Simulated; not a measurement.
# TiAl: properties of a relaxed candidate

Aim: for this structure of TiAl, see whether it has a gap, which orbitals make up the states near it and how charge is shared, tighten the relaxation and compute its phonons.

Program: an electronic-structure code. Level of theory: DFT PBE, scalar-relativistic, plane waves, PAW. These are calculated values, not measurements.

1 further run of the same task is left out (it didn't finish).

**1. The structure to begin with**

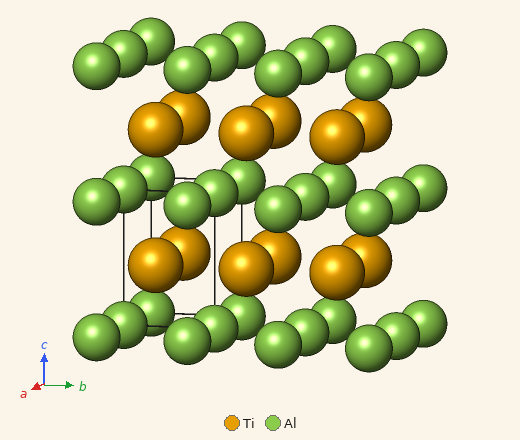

The starting structure, seen slightly off an axis (titanium amber, aluminium green). 2×3×2 cells are drawn. Atoms on the faces are drawn again on the opposite ones.

As a file:

```xyz
2
Lattice="2.8223 0.0000 0.0000 0.0000 2.8223 0.0000 0.0000 0.0000 4.0749" Properties=species:S:1:pos:R:3 pbc="T T T"
Ti    1.4111    1.4111    2.0374
Al    0.0000    0.0000    0.0000
```

It is the end of an earlier relaxation with the same method, from a distorted copy of a database structure. At a tolerance of 0.05 Å it has space group P4/mmm (No. 123); it has 16.23 Å³/atom, an uncorrected energy of -0.40 eV/atom over the elements.

**2. Static run: bands, density of states and charges**

input.yaml

```yaml
crystal:
  lattice:
    - [2.8222827245, 0.0, 0.0]
    - [0.0, 2.8222827245, 0.0]
    - [0.0, 0.0, 4.0748828515]
  atoms:
    - { symbol: Ti, position: [0.5, 0.5, 0.5] }
    - { symbol: Al, position: [0.0, 0.0, 0.0] }
basis:
  ecutwfc: 420
kpoints:
  mp_grid: { grid: [20, 20, 14] }
  band_path:
    path:
      - [[0.0, 0.0, 0.0], [0.0, 0.5, 0.0], [0.5, 0.5, 0.0], [0.0, 0.0, 0.0], [0.0, 0.0, 0.5], [0.0, 0.5, 0.5], [0.5, 0.5, 0.5], [0.0, 0.0, 0.5]]
      - [[0.0, 0.5, 0.0], [0.0, 0.5, 0.5]]
      - [[0.5, 0.5, 0.0], [0.5, 0.5, 0.5]]
    npoints: 14
hamiltonian:
  xc: pbe
scf:
  occupations: { method: gaussian, width: 0.1 }
  n_extra_bands: 6
output:
  forces: true
  stress: true
  eigenvalues: true
  populations: true
  dos: { projected: true, de: 0.02, nscf_kmesh: { grid: [24, 24, 17] } }
  bader: true
  write_density: true
  write_potential: true
  elf: true
  volumetric_format: npy
```

Run with:

```
$ dft run input.yaml --threads 1 --pin off --max-ram 2560MiB --backend cpu --events-out ev --progress --plain --runs-dir out
```

Output:

```text
Warning: RAYON_NUM_THREADS=1 ignored (pool sized by the plan → 1); use --threads N
scf.n_extra_bands = 6 over 8 filled bands (N_el = 15.0): the run solves 14 bands
Engine: dft, x86_64-unknown-linux-gnu
Pseudopotentials: kind: paw
Pseudopotential: Ti, paw, valence charge 12, recommended cutoff 420 eV (normal), Ti.paw
Pseudopotential: Al, paw, valence charge 3, recommended cutoff 420 eV (normal), Al.paw
Functional definition: PBE
  parameter kappa = 0.804
  parameter beta = 0.06672455060314922
  exchange = pbe_x(kappa = kappa, mu = beta*pi^2/3)
  correlation = pbe_c(beta = beta)
Crystal: 2 atoms, lattice volume = 32.458 Å³
Basis set: ecut = 420 eV, 649 PW (Γ), exchange–correlation on 40×40×60 points (8 copies of the dense FFT grid, shifted against one another)
Bands: 14, of which v1, the nominal top of the filled ones, is band 8 counted from 1 (7 counted from 0)
Symmetry: 16 space group operations
Space group: P4/mmm (ITA 123), of the structure as read, at distance tolerance 3.2e-5 Å
k-points: 528 of 5600
Non-local potential: Ti, projectors of the file, l = 0: 3, l = 1: 2, l = 2: 3, l = 3: 1
Non-local potential: Al, projectors of the file, l = 0: 2, l = 1: 2, l = 2: 1
PAW form: soft (Blöchl's): semilocal exchange-correlation on the pseudo side does not see the compensation charge
PAW one-centre angular grid: Ti, 590 points (default); XC on 64 Gauss nodes
PAW one-centre angular grid: Al, 110 points (default); XC on 64 Gauss nodes
Initial density: superposition of atomic densities (neutral atoms: chi_scale 0, normalization atom), corrected by the library's trained network
Initial wavefunctions: pseudopotential atomic-orbital guess
Functional: x = pbe(κ = 0.804, μ = 0.2195149727645171), c = pbe(β = 0.06672455060314922)
SCF iter   1: F=—  HF=-3037.985374 eV  |F-HF|=—  |Δ(HF+E_count)|=         —  Δρ=3.66e-3  dr2=3.54e-3  ethr=1.77e-3  ⟨swp⟩=5.0  Hψ=35342  notcnv=0
preconditioner: auto → none  [metal: Δε(μ)=0.003 eV  Ē_g=6.791 eV  σ=0.100 eV  W_gap=0.02  n_scr=6 (ndim 8)  ℏωp=17.2 eV  f_vac=0.000  D(μ)=1.73/eV (n_scr^D=16)  sad-step TF]
SCF iter   2: F=—  HF=-3037.984984 eV  |F-HF|=—  |Δ(HF+E_count)|=   3.89e-4  Δρ=2.18e-3  dr2=1.71e-3  ethr=2.36e-5  ⟨swp⟩=1.0  Hψ=11616  notcnv=0
SCF iter   3: F=—  HF=-3037.984811 eV  |F-HF|=—  |Δ(HF+E_count)|=   1.73e-4  Δρ=2.25e-4  dr2=3.21e-5  ethr=1.14e-5  ⟨swp⟩=1.3  Hψ=6835  notcnv=0
SCF iter   4: F=—  HF=-3037.984844 eV  |F-HF|=—  |Δ(HF+E_count)|=   3.33e-5  Δρ=6.53e-5  dr2=2.47e-6  ethr=2.14e-7  ⟨swp⟩=2.0  Hψ=8109  notcnv=0
iter 5 did not close the SCF: its close was put off for the readings that it lacked (scf_convergence_deferred on its scf_iter line)
SCF iter   5: F=-3037.984844 eV  HF=-3037.984844 eV  |F-HF|=7.34e-9  |Δ(HF+E_count)|=   6.28e-7  Δρ=1.28e-5  dr2=2.83e-8  ethr=1.65e-8  ⟨swp⟩=2.1  Hψ=8163  notcnv=0
SCF iter   6: F=-3037.984844 eV  HF=-3037.984844 eV  |F-HF|=1.16e-9  |Δ(HF+E_count)|=   8.68e-9  Δρ=2.68e-6  dr2=1.78e-9  ethr=1.89e-10  ⟨swp⟩=6.6  Hψ=37275  notcnv=0
SCF 1 converged in 6 iterations: F = -3037.984844 eV  dr2 = 1.78e-9
NSCF: frozen V_eff on 129 k-points
NSCF: frozen V_eff on 819 k-points
SCF converged after 6 iterations
Free energy (F): -3037.984844 eV
Harris-Foulkes:  -3037.984844 eV  (|F-HF|=1.16e-9)
Internal energy: -3037.976091 eV  (E = F + TS)
E sigma→0 (E₀):  -3037.980467 eV
Entropy (-TS):   -0.008753 eV (-4.377 meV/atom)
Fermi energy:    10.977695 eV
--- Per-component energies (eV) ---
  E_band       = -164.790782
  E_kinetic    = 296.448296
  E_local      = -1077.649106  (includes V_loc(G=0)·N_el)
  E_nonlocal   = 19.105933
  E_hartree    = 462.091754
  E_xc         = -137.743312
  E_vxc        = -151.618736  (∫ρ·V_xc dr)
  E_paw        = -1515.541165  (= ΣΔE_a)
  E_vpaw       = -175.259176  (= ΣTr[D̂ρ^β])
  E_aug_tail   = 0.000128  (compensation charges beyond the density's cutoff)
  E_ewald      = -1084.688619
  E_smearing   = -0.008753  (= −TS)
  E_closure    = -0.000000  (closes the sum)
  Σ components = -3037.984844   (vs F -3037.984844, Δ=0.00e0)
--- Forces (eV/Å), atoms counted from 1 ---
  atom   1  Ti     0.00000000     0.00000000     0.00000000
  atom   2  Al     0.00000000     0.00000000     0.00000000
  max |Σ_I F_I| component: 1.89e-29 eV/Å
--- Stress (GPa, compression-positive) ---
        0.042984       0.000000       0.000000
        0.000000       0.042984       0.000000
        0.000000       0.000000       0.008674
  P = ⅓ Tr σ = 0.0315 GPa (0.315 kbar)
--- Band table (eV; the first three rows and the last of 528) ---
  k-point 0: bands = ["-45.6236", "-22.0264", "-21.5861", "-21.5861", "1.9401", "9.1072", "10.1311", "10.5916", "13.1383", "13.1383", "14.2846", "17.1180", "19.3578", "19.3578"]
  k-point 1: bands = ["-45.6235", "-22.0272", "-21.5861", "-21.5861", "1.9868", "8.8753", "10.1389", "10.7156", "13.1190", "13.1190", "14.2853", "17.2753", "19.4340", "19.4340"]
  k-point 2: bands = ["-45.6235", "-22.0295", "-21.5860", "-21.5860", "2.1248", "8.3410", "10.1613", "10.9517", "13.0663", "13.0663", "14.2871", "17.7136", "19.6563", "19.6563"]
  k-point 527: bands = ["-45.5083", "-21.9945", "-21.9945", "-21.9252", "8.4684", "8.7220", "8.7220", "12.7363", "13.1023", "13.6731", "15.1417", "15.1417", "15.1786", "15.9731"]
--- Löwdin populations: 2 sites ---
  site symbol       q [e]
     0     Ti     11.4801
     1     Al      3.4359
  spilling = 0.005600 (of n_electrons = 15.000000)
--- Bader charges: 2 sites ---
  site symbol  charge [e]  shift [e]
     0     Ti      0.6802     0.0005
     1     Al     -0.6802     0.0005
  estimated error of the sums over rays = 4.7e-4 e
```

It took 26 s on 1 thread of Intel Xeon Platinum 8488C (Sapphire Rapids), shared host; peak memory 0.58 GiB.

Per atom:

```tsv
atom	Löwdin electrons	Bader charge (e)	Bader volume (Å³)
Ti1	11.48	+0.68	13.5
Al2	3.44	-0.68	19.0
```

bands.tsv at the labelled points (eV, zero at the Fermi level; the bands nearest the Fermi level):

```
point  band 5  band 6  band 7  band 8  band 9  band 10  band 11  band 12
    Γ   -9.04   -1.87   -0.85   -0.39    2.16     2.16     3.31     6.14
    X   -4.56   -4.52   -1.71   -0.25    1.74     2.52     4.32     5.06
    M   -3.18   -0.46   -0.46   -0.40   -0.21    -0.21     4.20     4.95
    Γ   -9.04   -1.87   -0.85   -0.39    2.16     2.16     3.31     6.14
    Z   -7.58   -5.26   -0.68    0.62    1.81     1.81     3.32     7.89
    R   -4.92   -2.94   -1.20   -1.15    1.36     1.79     2.30     3.78
    A   -2.51   -2.26   -2.26    1.76    2.12     2.69     4.16     4.16
    Z   -7.58   -5.26   -0.68    0.62    1.81     1.81     3.32     7.89
    X   -4.56   -4.52   -1.71   -0.25    1.74     2.52     4.32     5.06
    R   -4.92   -2.94   -1.20   -1.15    1.36     1.79     2.30     3.78
    M   -3.18   -0.46   -0.46   -0.40   -0.21    -0.21     4.20     4.95
    A   -2.51   -2.26   -2.26    1.76    2.12     2.69     4.16     4.16
```

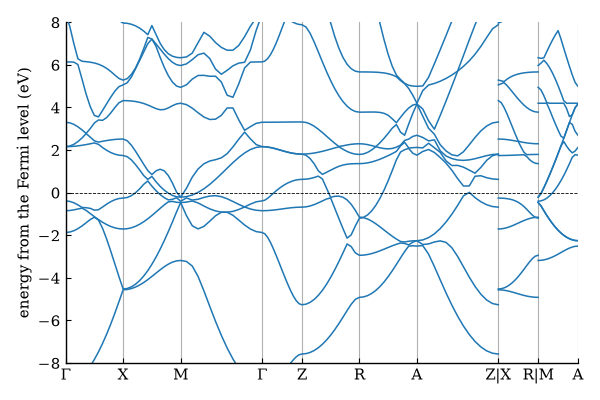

Bands along the path. Deeper bands lie below the window drawn.

States per cell in windows of 1 eV, from dos.tsv and pdos.tsv (zero at the Fermi level):

```csv
from,to,total,Ti 4s,Ti 3d,Al 3s,Al 3p
-8,-7,0.34,0.07,0.01,0.15,0.09
-7,-6,0.39,0.05,0.03,0.15,0.14
-6,-5,0.45,0.04,0.07,0.16,0.16
-5,-4,0.52,0.05,0.11,0.17,0.18
-4,-3,0.62,0.07,0.16,0.10,0.27
-3,-2,1.11,0.09,0.41,0.07,0.51
-2,-1,1.63,0.05,0.83,0.05,0.65
-1,0,1.78,0.05,1.38,0.02,0.29
0,1,1.43,0.07,1.16,0.01,0.13
1,2,2.56,0.06,2.18,0.02,0.19
2,3,1.94,0.03,1.60,0.05,0.17
3,4,1.32,0.03,0.77,0.15,0.27
```

The solved bands begin to run out at 5.0 eV, so nothing above is shown.

Below -8 eV lie 8 or so more states.

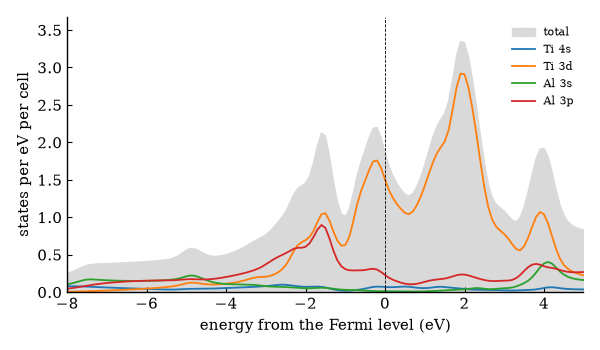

Total and projected density of states, smoothed over about 0.40 eV.

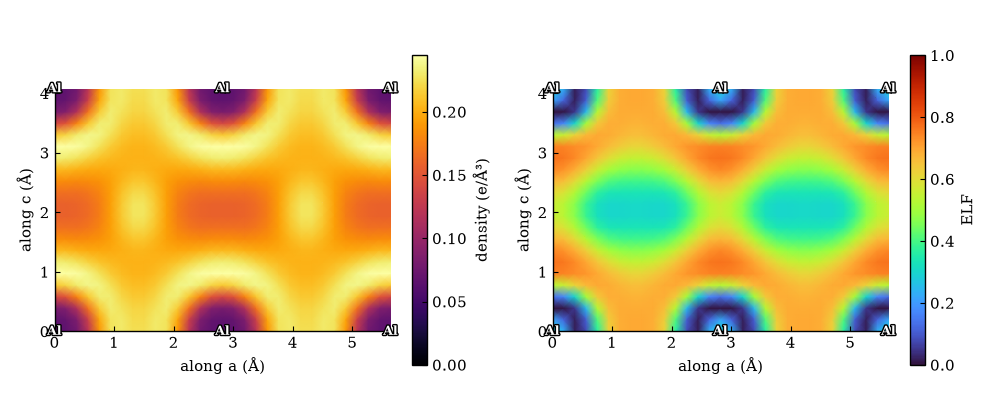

Density (left) and ELF (right) in a lattice plane of the grid's cell (edges 2.82 and 4.07 Å, at 0.000 of the third edge), which holds Al. Only atoms in the plane are labelled. Both are smooth fields of the valence electrons: close to the nuclei they are not physical.

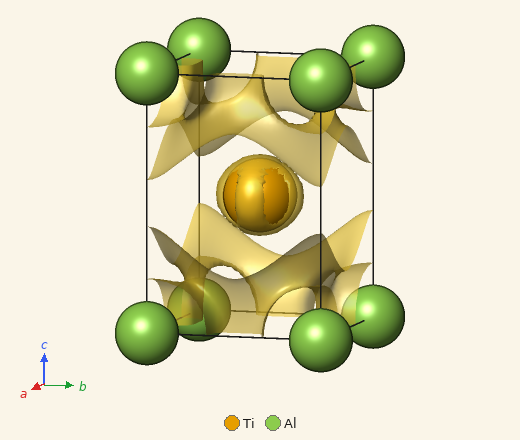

Surface of ELF = 0.63, drawn in one cell.

Maxima of ELF outside the ion cores: 0.77 beside Al, off the lines to its neighbours, 1.2 Å from Al; 0.69 on the Al–Al line, 1.3 Å from Al.

**3. Tight relaxation for the response runs, on the response runs' mesh and smearing**

input.yaml

```yaml
crystal:
  lattice:
    - [2.8222827245, 0.0, 0.0]
    - [0.0, 2.8222827245, 0.0]
    - [0.0, 0.0, 4.0748828515]
  atoms:
    - { symbol: Ti, position: [0.5, 0.5, 0.5] }
    - { symbol: Al, position: [0.0, 0.0, 0.0] }
basis:
  ecutwfc: 420
kpoints:
  mp_grid: { grid: [20, 20, 14] }
hamiltonian:
  xc: pbe
scf:
  occupations: { method: fermi_dirac, width: 0.15 }
output:
  forces: true
  stress: true
  eigenvalues: true
  write_density: true
  write_potential: true
  elf: true
  volumetric_format: npy
relax:
  adjacent_minimum: "off"
  f_tol: 0.001
  max_steps: 60
  cell: { stress_tol: 0.01 }
```

Run with:

```
$ dft run input.yaml --threads 1 --pin off --max-ram 2560MiB --backend cpu --events-out ev --progress --plain --runs-dir out
```

Output (excerpt; [...] marks lines left out):

```text
Warning: RAYON_NUM_THREADS=1 ignored (pool sized by the plan → 1); use --threads N
[...]
[... 4 set-up lines as earlier in the session ...]
[...]
Crystal: 2 atoms, lattice volume = 32.458 Å³
Basis set: ecut = 420 eV, 649 PW (Γ), exchange–correlation on 40×40×60 points (8 copies of the dense FFT grid, shifted against one another)
Bands: 12, of which v1, the nominal top of the filled ones, is band 8 counted from 1 (7 counted from 0)
[... 2 set-up lines as earlier in the session ...]
k-points: 528 of 5600
[...]
SCF iter   1: F=—  HF=-3038.047005 eV  |F-HF|=—  |Δ(HF+E_count)|=         —  Δρ=2.88e-3  dr2=2.37e-3  ethr=1.77e-3  ⟨swp⟩=4.9  Hψ=31556  notcnv=0
[...]
  atom   1  Ti    -0.00000000    -0.00000000     0.00000000
  atom   2  Al     0.00000000    -0.00000000     0.00000000
[...]
--- Stress (GPa, compression-positive) ---
        0.003178       0.000000       0.000000
        0.000000       0.003178       0.000000
        0.000000       0.000000      -0.003011
  P = ⅓ Tr σ = 0.0011 GPa (0.011 kbar)
--- Band table (eV; the first three rows and the last of 528) ---
  k-point 0: bands = ["-45.6562", "-22.0462", "-21.6282", "-21.6282", "1.9216", "9.0814", "10.0950", "10.5640", "13.1045", "13.1045", "14.2326", "17.0807"]
[...]
--- Relaxed structure (4 steps of the walk, 4 accepted, 1 SCFs on fresh bases) ---
  F+E_penalty+E_count = -3038.04687159 eV   max|allowed force component| = 1.578e-30 eV/Å   (the final SCF, on the basis selected at the relaxed cell)
  cell:  # Å, volume = 32.5405 Å³
    - [2.825352140937553, -4.126868903401885e-35, 0.0]
    - [1.2646856316876744e-34, 2.825352140937553, 0.0]
    - [0.0, 0.0, 4.0764215337373715]
  atoms:
    - { symbol: Ti, position: [0.5, 0.5, 0.5] }
    - { symbol: Al, position: [4.5315724133244925e-36, 1.608611746708759e-86, 0.0] }
```

Wall time 47 s (1 thread of Intel Xeon Platinum 8488C (Sapphire Rapids), shared host); peak memory 0.57 GiB.

The steps of the relaxation:

```
step  energy from step 1 (eV/cell)  largest force component (eV/Å)  pressure (GPa)  volume (Å³)
   1                        0.0000                          0.0000            0.29        32.46
   2                        0.0000                          0.0000           -0.18        32.59
   3                       -0.0001                          0.0000            0.00        32.54
   4                       -0.0001                          0.0000            0.00        32.54
   5                       -0.0001                          0.0000            0.00        32.54
```

Step 1 is the start. Step 5 repeats the geometry before it on a plane-wave basis chosen anew for that cell, so its energy need not be comparable with the rows above.

|  | before | after | change |
| --- | --- | --- | --- |
| a (Å) | 2.822 | 2.825 | +0.1 % |
| b (Å) | 2.822 | 2.825 | +0.1 % |
| c (Å) | 4.075 | 4.076 | 0.0 % |
| volume (Å³/atom) | 16.23 | 16.27 | +0.3 % |
| shortest distance (Å) | 2.822 | 2.825 | +0.1 % |
| space group (0.01 Å) | P4/mmm | P4/mmm | same |

The run keeps the 16 symmetry operations of the start, so it could not have lowered the symmetry.

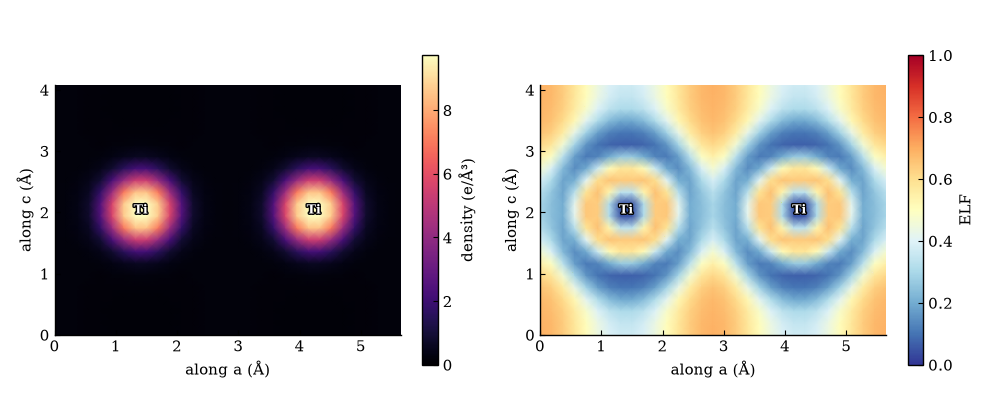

Density (left) and ELF (right) in a lattice plane of the grid's cell (edges 2.83 and 4.08 Å, at 0.500 of the third edge), which holds Ti. Only atoms in the plane are labelled. Both are smooth fields of the valence electrons: close to the nuclei they are not physical.

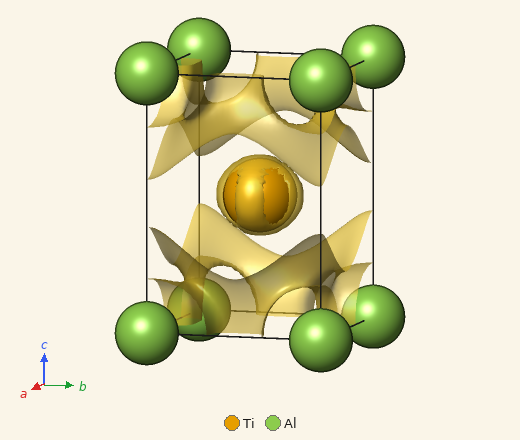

Surface of ELF = 0.63, drawn in one cell.

The highest ELF values outside the cores: 0.77 beside Al, off the lines to its neighbours, 1.2 Å from Al; 0.69 on the Al–Al line, 1.3 Å from Al.

(Part 1 of 2 ends here.)
